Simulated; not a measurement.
# What TiRh (Pm-3m) distorts into, part 2 of 3

Wanted: the energy along a soft mode of TiRh (Pm-3m) and the structure at the end.

DFT PBEsol, scalar-relativistic, plane waves, PAW; PAW set soft_1.

So far, highest frequency (cm⁻¹): step 2 (the dispersion) 267. Also lowest frequency on the path (cm⁻¹): step 2 -98.3.

## Step 6: Relaxation from the frozen mode

Starting from the lowest point found, all atoms and the cell are let go, so that strain and other modes of the same symmetry can join in.

The input, input.yaml:

```yaml
crystal:
  lattice:
    - [-3.070674756, 3.070674756, 0.0]
    - [-3.070674756, -3.070674756, -3.070674756]
    - [-3.070674756, -3.070674756, 3.070674756]
  atoms:
    - { symbol: Ti, position: [0.5, 0.2549195636, 0.7450804364] }
    - { symbol: Ti, position: [0.0, -0.0049195636, 0.5049195636] }
    - { symbol: Ti, position: [0.5, 0.7450804364, 0.2549195636] }
    - { symbol: Ti, position: [0.0, 0.5049195636, -0.0049195636] }
    - { symbol: Rh, position: [0.5, 0.7592110932, 0.7592110932] }
    - { symbol: Rh, position: [0.0, 0.4907889068, 0.4907889068] }
    - { symbol: Rh, position: [0.5, 0.2407889068, 0.2407889068] }
    - { symbol: Rh, position: [1.0, 1.0092110932, 0.0092110932] }
kpoints:
  mp_grid: { grid: [8, 8, 8] }
hamiltonian:
  xc: pbesol
  pseudopotentials: { kind: paw, paw: { folder: soft_1 }, xc_functional: pbe }
scf:
  occupations: { method: methfessel_paxton, width: 0.2 }
output:
  forces: true
  stress: true
  eigenvalues: true
relax:
  adjacent_minimum: "off"
  f_tol: 0.002
  max_steps: 120
  cell: { stress_tol: 0.03 }
```

Launch:

```
dft run input.yaml --threads 4 --pin off --max-ram 10240MiB --backend cpu --events-out ev --progress --plain --runs-dir out
```

Numbers of over 12 decimals in the logs are rounded to 6 here.

Output:

```text
[...]
Crystal: 8 atoms, lattice volume = 115.814 Å³
Basis set: ecut = 420 eV, 2275 PW (Γ), exchange–correlation on 60×72×72 points (8 copies of the dense FFT grid, shifted against one another)
Bands: 70, of which v1, the nominal top of the filled ones, is band 58 counted from 1 (57 counted from 0)
Symmetry: 8 space group operations
[...]
k-points: 105 of 512
[...]
SCF iter   1: F=—  HF=-35278.609094 eV  |F-HF|=—  |Δ(HF+E_count)|=         —  Δρ=3.69e-1  dr2=2.56e2  ethr=3.10e-3  ⟨swp⟩=4.2  Hψ=21273  notcnv=0
[...]
SCF iter  10: F=-35256.572439 eV  HF=-35256.572439 eV  |F-HF|=1.56e-9  |Δ(HF+E_count)|=   1.28e-8  S|Δr|=    0.00e0  Δρ=1.19e-6  dr2=1.88e-9  ethr=8.62e-11  ⟨swp⟩=3.1  Hψ=16984  notcnv=0
SCF 1 converged in 10 iterations: F = -35256.572439 eV  dr2 = 1.88e-9
[...]
relax step   1: F+E_penalty+E_count = -35256.57243898 eV  Δ(F+E_penalty+E_count) = +0.000e0 eV  max|allowed force component| = 9.454e-2 eV/Å  Δτ_max = 0.0000 Å  P = +0.155 GPa  Ω = 115.814 Å³  (10 SCF iters, dr2 threshold 1.00e-7 eV, accepted)
Crystal: 8 atoms, lattice volume = 115.953 Å³
[...]
iter 1 solved again at ethr=3.85e-5 eV; its pass at ethr=3.10e-3 eV (dr2=4.46e-2 eV) is discarded
[...]
SCF iter   6: F=-35256.588279 eV  HF=-35256.588279 eV  |F-HF|=1.27e-7  |Δ(HF+E_count)|=   4.84e-7  S|Δr|=    0.00e0  Δρ=1.43e-5  dr2=1.93e-7  ethr=5.16e-10  ⟨swp⟩=5.8  Hψ=27203  notcnv=0
SCF 2 converged in 6 iterations: F = -35256.588279 eV  dr2 = 1.93e-7
relax step   2: F+E_penalty+E_count = -35256.58827858 eV  Δ(F+E_penalty+E_count) = -1.584e-2 eV  max|allowed force component| = 1.385e-1 eV/Å  Δτ_max = 0.0274 Å  P = -0.147 GPa  Ω = 115.953 Å³  energy of the carried Pulay correction = -6.094e-5 eV  (6 SCF iters, dr2 threshold 5.99e-7 eV, accepted)
Crystal: 8 atoms, lattice volume = 116.592 Å³
Basis set: ecut = 420 eV, 2283 PW (Γ), exchange–correlation on 60×72×72 points (8 copies of the dense FFT grid, shifted against one another)
[...]
SCF iter   7: F=-35256.463171 eV  HF=-35256.463171 eV  |F-HF|=1.14e-7  |Δ(HF+E_count)|=   1.46e-6  S|Δr|=    0.00e0  Δρ=1.98e-5  dr2=3.89e-7  ethr=6.90e-10  ⟨swp⟩=6.9  Hψ=29985  notcnv=0
SCF 3 converged in 7 iterations: F = -35256.463171 eV  dr2 = 3.89e-7
[...]
relax step   3: F+E_penalty+E_count = -35256.46317067 eV  Δ(F+E_penalty+E_count) = +1.251e-1 eV  max|allowed force component| = 6.189e-1 eV/Å  Δτ_max = 0.1962 Å  P = -1.150 GPa  Ω = 116.592 Å³  energy of the carried Pulay correction = -3.402e-4 eV  (7 SCF iters, dr2 threshold 8.00e-7 eV, rejected (line search))
[... from here on, the SCF cycles and remarks between the steps are left out ...]
relax step   4: F+E_penalty+E_count = -35256.63949837 eV  Δ(F+E_penalty+E_count) = -5.122e-2 eV  max|allowed force component| = 2.180e-1 eV/Å  Δτ_max = 0.0557 Å  P = -0.340 GPa  Ω = 115.993 Å³  energy of the carried Pulay correction = -7.862e-5 eV  (10 SCF iters, accepted)
relax step   5: F+E_penalty+E_count = -35256.72804833 eV  Δ(F+E_penalty+E_count) = -8.855e-2 eV  max|allowed force component| = 2.079e-1 eV/Å  Δτ_max = 0.0975 Å  P = -0.322 GPa  Ω = 115.960 Å³  energy of the carried Pulay correction = -6.394e-5 eV  (7 SCF iters, dr2 threshold 8.00e-7 eV, accepted)
relax step   6: F+E_penalty+E_count = -35256.74226992 eV  Δ(F+E_penalty+E_count) = -1.422e-2 eV  max|allowed force component| = 1.517e-1 eV/Å  Δτ_max = 0.0374 Å  P = -0.044 GPa  Ω = 115.885 Å³  energy of the carried Pulay correction = -3.117e-5 eV  (6 SCF iters, dr2 threshold 8.00e-7 eV, accepted)
relax step   7: F+E_penalty+E_count = -35256.75102078 eV  Δ(F+E_penalty+E_count) = -8.751e-3 eV  max|allowed force component| = 1.155e-1 eV/Å  Δτ_max = 0.0742 Å  P = +1.819 GPa  Ω = 115.040 Å³  energy of the carried Pulay correction = +3.408e-4 eV  (6 SCF iters, dr2 threshold 8.00e-7 eV, accepted)
relax step   8: F+E_penalty+E_count = -35256.76318783 eV  Δ(F+E_penalty+E_count) = -1.217e-2 eV  max|allowed force component| = 9.580e-3 eV/Å  Δτ_max = 0.0271 Å  P = -0.442 GPa  Ω = 116.214 Å³  energy of the carried Pulay correction = -1.753e-4 eV  (6 SCF iters, dr2 threshold 8.00e-7 eV, accepted)
relax step   9: F+E_penalty+E_count = -35256.76380523 eV  Δ(F+E_penalty+E_count) = -6.174e-4 eV  max|allowed force component| = 5.626e-3 eV/Å  Δτ_max = 0.0031 Å  P = +0.089 GPa  Ω = 115.923 Å³  energy of the carried Pulay correction = -4.776e-5 eV  (5 SCF iters, dr2 threshold 8.00e-7 eV, accepted)
relax step  10: F+E_penalty+E_count = -35256.76382314 eV  Δ(F+E_penalty+E_count) = -1.791e-5 eV  max|allowed force component| = 4.065e-3 eV/Å  Δτ_max = 0.0021 Å  P = -0.000 GPa  Ω = 115.980 Å³  energy of the carried Pulay correction = -7.294e-5 eV  (5 SCF iters, dr2 threshold 6.30e-8 eV, accepted)
relax step  11: F+E_penalty+E_count = -35256.76384010 eV  Δ(F+E_penalty+E_count) = -1.696e-5 eV  max|allowed force component| = 1.787e-4 eV/Å  Δτ_max = 0.0009 Å  P = +0.003 GPa  Ω = 115.976 Å³  energy of the carried Pulay correction = -7.082e-5 eV  (5 SCF iters, dr2 threshold 4.66e-9 eV, accepted)
Basis set: ecut = 420 eV, 2261 PW (Γ), exchange–correlation on 60×80×80 points (8 copies of the dense FFT grid, shifted against one another)
[...]
SCF iter   7: F=-35256.764119 eV  HF=-35256.764119 eV  |F-HF|=0.00e0  |Δ(HF+E_count)|=  1.46e-11  S|Δr|=    0.00e0  Δρ=2.75e-8  dr2=1.41e-12  ethr=1.00e-12  ⟨swp⟩=5.0  Hψ=26611  notcnv=0
SCF 12 converged in 7 iterations: F = -35256.764119 eV  dr2 = 1.41e-12
relax step  12: F+E_penalty+E_count = -35256.76411886 eV  Δ(F+E_penalty+E_count) = -2.788e-4 eV  max|allowed force component| = 2.806e-4 eV/Å  Δτ_max = 0.0000 Å  P = +0.013 GPa  Ω = 115.976 Å³  stress off target by 2.72e-2 GPa  SCF on the basis re-selected at this cell (its energy is not comparable with the rows above)  (7 SCF iters)
basis re-selected at this cell: Δ(F+E_penalty+E_count) = -2.788e-4 eV, ΔP = +0.011 GPa vs the last step (what re-selecting the basis moved, of the pressure what is left beyond the Pulay correction that the steps carried, after the strain that the cell walked since its last selection, with what the two solves' SCF thresholds leave and, on support functions, any second-order correction that the steps lacked; it is no measure of the basis error at this ecutwfc). The dense FFT grid was sized anew with the basis: this SCF ran on 30×40×40 points, the steps before it on 30×36×36, so part of this shift can come from that change (see relax.cell in the input reference). [rest of the remark cut]
SCF converged after 7 iterations
[...]
Free energy (F): -35256.764119 eV
[...]
Internal energy: -35256.761531 eV  (E = F + TS)
E sigma→0 (E₀):  -35256.763472 eV
Entropy (-TS):   -0.002588 eV (-0.324 meV/atom)
Fermi energy:    18.863165 eV
[...]
--- Forces (eV/Å), atoms counted from 1 ---
  atom   1  Ti     0.00009063     0.00009063     0.00011832
  atom   2  Ti    -0.00009063    -0.00009063    -0.00011832
  atom   3  Ti     0.00009063     0.00009063    -0.00011832
  atom   4  Ti    -0.00009063    -0.00009063     0.00011832
  atom   5  Rh    -0.00028063    -0.00028063     0.00000000
  atom   6  Rh     0.00028063     0.00028063     0.00000000
  atom   7  Rh    -0.00006193    -0.00006193     0.00000000
  atom   8  Rh     0.00006193     0.00006193     0.00000000
  max |Σ_I F_I| component: 2.60e-18 eV/Å
--- Stress (GPa, compression-positive) ---
        0.018452       0.008739       0.000000
        0.008739       0.018452       0.000000
        0.000000       0.000000       0.002855
  P = ⅓ Tr σ = 0.0133 GPa (0.133 kbar)
--- Band table (eV; the first three rows and the last of 105) ---
  k-point 0: bands = [... 54 lower, 18.1619, 18.4944, 18.7222, 18.9817, 19.2162, 19.4659, 19.4791, 19.5898, ... 8 higher]
  k-point 1: bands = [... 54 lower, 17.7802, 18.4040, 18.8030, 18.9352, 19.3611, 19.4326, 19.5225, 19.5791, ... 8 higher]
  k-point 2: bands = [... 54 lower, 17.4212, 18.0106, 18.8092, 18.8146, 19.3605, 19.4272, 19.4554, 19.6144, ... 8 higher]
  k-point 104: bands = [... 54 lower, 17.9158, 17.9158, 18.0041, 18.0041, 18.6453, 18.6453, 19.2520, 19.2520, ... 8 higher]
--- Relaxed structure (11 steps of the walk, 10 accepted, 1 SCFs on fresh bases) ---
  F+E_penalty+E_count = -35256.76411886 eV   max|allowed force component| = 2.806e-4 eV/Å   (the final SCF, on the basis selected at the relaxed cell)
  cell:  # Å, volume = 115.9756 Å³
    - [-3.071697, 3.071697, 0.0]
    - [-3.216056, -3.216056, -2.934979]
    - [-3.216056, -3.216056, 2.934979]
  atoms:
    - { symbol: Ti, position: [0.5, 0.273054, 0.748036] }
    - { symbol: Ti, position: [0.0, -0.023054, 0.501964] }
    - { symbol: Ti, position: [0.5, 0.748036, 0.273054] }
    - { symbol: Ti, position: [0.0, 0.501964, -0.023054] }
    - { symbol: Rh, position: [0.5, 0.783440, 0.783440] }
    - { symbol: Rh, position: [0.0, 0.466560, 0.466560] }
    - { symbol: Rh, position: [0.5, 0.248581, 0.248581] }
    - { symbol: Rh, position: [1.000000, 1.001419, 0.00141931] }
```

Wall time 80 s (4 threads of Intel Xeon 6975P-C (Granite Rapids), shared host); peak memory 1 GiB.

The steps of the relaxation:

```csv
step,energy less that of the first step (eV),largest force component (eV/Å),pressure (GPa),volume (Å³)
1,0.0000,0.0945,0.16,115.81
2,-0.0158,0.1385,-0.15,115.95
3,0.1093,0.6189,-1.15,116.59
4,-0.0671,0.2180,-0.34,115.99
5,-0.1556,0.2079,-0.32,115.96
6,-0.1698,0.1517,-0.04,115.89
7,-0.1786,0.1155,1.82,115.04
8,-0.1907,0.0096,-0.44,116.21
9,-0.1914,0.0056,0.09,115.92
10,-0.1914,0.0041,0.00,115.98
11,-0.1914,0.0002,0.00,115.98
12*,-0.1917,0.0003,0.01,115.98
```

Relaxation steps marked * repeat the geometry before them on a plane-wave basis chosen anew for their cell, so energy and pressure can jump there. Relaxation step 3 was tried and not accepted.

Forces are held to the 8 operations that the run works with; a distortion that breaks them can't arise in this run.

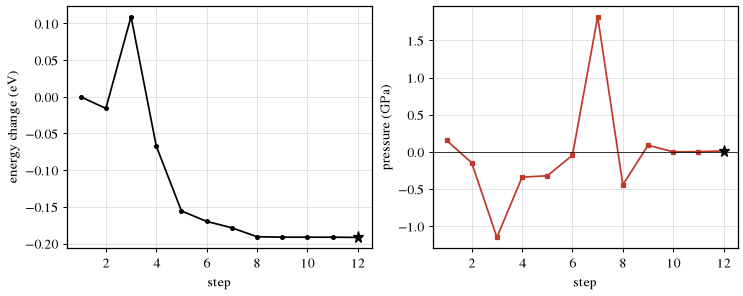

Energy and pressure along the relaxation. Stars mark steps on a basis chosen anew.

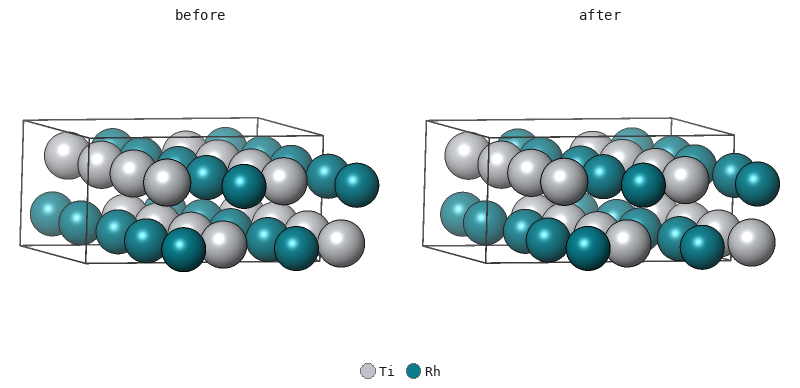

The structure before and after the relaxation, drawn at the same scale.

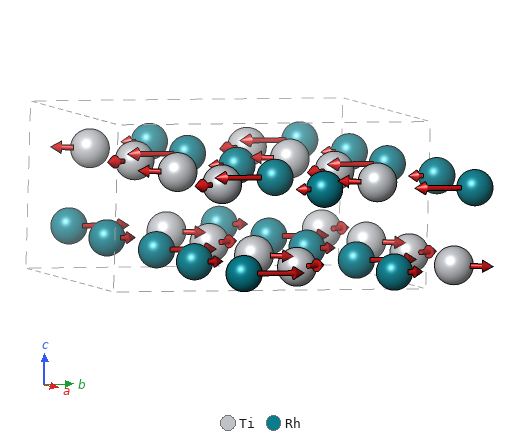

Displacements in the relaxation, exaggerated, measured against the changing cell; the longest in the cell stands for 0.22 Å. 2×1×1 conventional cells are drawn. Some periodic images of atoms are drawn too.

| conventional cell, symmetrised | before | after | change |
| --- | --- | --- | --- |
| a (Å) | 6.141 | 5.870 | -4.4 % |
| b (Å) | 8.685 | 9.096 | +4.7 % |
| c (Å) | 4.343 | 4.344 | +0.0 % |
| volume (Å³/atom) | 14.48 | 14.50 | +0.1 % |

The atoms that moved most (Å, as changes of fractional coordinates times the final cell):

```
atom      dx      dy      dz  length
 Rh6   0.156   0.156   0.000   0.220
 Rh5  -0.156  -0.156   0.000   0.220
 Ti3  -0.068  -0.068   0.045   0.106
 Ti1  -0.068  -0.068  -0.045   0.106
 Ti2   0.068   0.068   0.045   0.106
 Ti4   0.068   0.068  -0.045   0.106
 Rh8   0.050   0.050   0.000   0.071
 Rh7  -0.050  -0.050   0.000   0.071
```

Numbers from this step:

```yaml
pressure: 0.01325 GPa
volume_per_atom: 14.50 Å³
```

The distorted start has space group Cmcm; the relaxation ends in Cmcm.

## Step 7: The new phase in its own primitive cell

The relaxed structure is symmetrised, reduced to its primitive cell and relaxed tightly, as its phonons need.

input.yaml, the sections that differ from step 6:

```yaml
crystal:
  lattice:
    - [2.934978531, -4.5481894461, 0.0]
    - [2.934978531, 4.5481894461, 0.0]
    - [0.0, 0.0, 4.3440349744]
  atoms:
    - { symbol: Ti, position: [0.8769643128, 0.6480540703, 0.25] }
    - { symbol: Ti, position: [0.1230356872, 0.3519459297, 0.75] }
    - { symbol: Ti, position: [0.3519459297, 0.1230356872, 0.25] }
    - { symbol: Ti, position: [0.6480540703, 0.8769643128, 0.75] }
    - { symbol: Rh, position: [0.8415595804, 0.1584404196, 0.25] }
    - { symbol: Rh, position: [0.1584404196, 0.8415595804, 0.75] }
    - { symbol: Rh, position: [0.3764193139, 0.6235806861, 0.25] }
    - { symbol: Rh, position: [0.6235806861, 0.3764193139, 0.75] }
relax:
  adjacent_minimum: "off"
  f_tol: 0.001
  max_steps: 60
  cell: { stress_tol: 0.01 }
# kpoints, hamiltonian, scf, output: as in step 6
```

Output:

```text
[...]
Crystal: 8 atoms, lattice volume = 115.976 Å³
Basis set: ecut = 420 eV, 2261 PW (Γ), exchange–correlation on 80×80×60 points (8 copies of the dense FFT grid, shifted against one another)
Bands: 70, of which v1, the nominal top of the filled ones, is band 58 counted from 1 (57 counted from 0)
Symmetry: 8 space group operations
[...]
k-points: 105 of 512
[...]
- [0.0, 0.0, 4.344079]
  atoms:
    - { symbol: Ti, position: [0.876953, 0.648052, 0.25] }
    - { symbol: Ti, position: [0.123047, 0.351948, 0.75] }
    - { symbol: Ti, position: [0.351948, 0.123047, 0.25] }
    - { symbol: Ti, position: [0.648052, 0.876953, 0.75] }
    - { symbol: Rh, position: [0.841544, 0.158456, 0.25] }
    - { symbol: Rh, position: [0.158456, 0.841544, 0.75] }
    - { symbol: Rh, position: [0.376411, 0.623589, 0.25] }
    - { symbol: Rh, position: [0.623589, 0.376411, 0.75] }
[key lines of the parts left out:]
SCF converged after 5 iterations
Free energy (F): -35256.764120 eV
Fermi energy:    18.860936 eV
P = ⅓ Tr σ = -0.0029 GPa (-0.029 kbar)
```

Elapsed: 24 s, on 4 threads; peak memory 0.98 GiB; 91 s of CPU time.

Little changed from the start: no atom moved by 0.005 Å and no cell edge by 0.1 %.

Numbers from this step:

| Property | Result |
| --- | --- |
| pressure | -0.002870 GPa |

The largest force component left is 0.32 meV/Å and the pressure is -0.003 GPa, within the tolerances set. The cell now holds 14.50 Å³/atom.

[end of part 2 of 3]

[Logs are printed without paths, hosts, clocks, repeated set-up lines and the standing remarks that a program may print on its own settings, such as how far it seeks lower states.]

[Hosts, paths, dates, database ids (printed as entryN), source tags and the programs' standing remarks are cut or masked in the printed files.]
